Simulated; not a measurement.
# Magnons of MnCuO₂

Crednerite (MnCuO₂) in the monoclinic space group C2/m, with a = 5.530 Å, b = 2.884 Å, c = 5.898 Å and β = 104.6°. Magnons computed with PBEsol with a Hubbard term (U − J = 6.0 eV on Cu and 4.0 eV on Mn, a chosen value on which the result depends), from exchange couplings between the atomic moments.

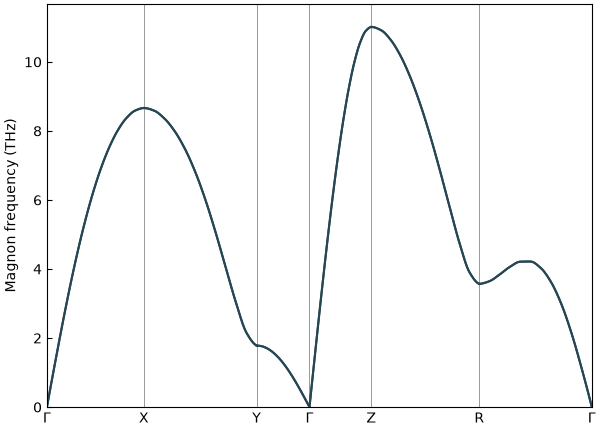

The order computed is antiferromagnetic, with moments of 3.03 μB on Mn. It is the lowest of the few orders that were tried for this material, which needn't be the order found in nature. Two branches, one for each magnetic atom of the cell and coinciding, reach up to 11.01 THz, at Z. From Γ towards X the energy starts out roughly in proportion to the wavevector, as it should in an antiferromagnet. The path runs in the Brillouin zone of the magnetic cell, which is smaller than that of the crystal. The calculation knows no magnetic anisotropy, which would open a small gap at Γ.

Cost of the run (SCF, exchange couplings and bands, from a saved state, PBEsol+U, spin-polarised, MnCuO2, 8 atoms, k-mesh 9×5×4, cutoff 420 eV): 33 min of wall time on 4 threads of Arm Neoverse V2, shared host. The earlier runs whose files it reads are not counted.
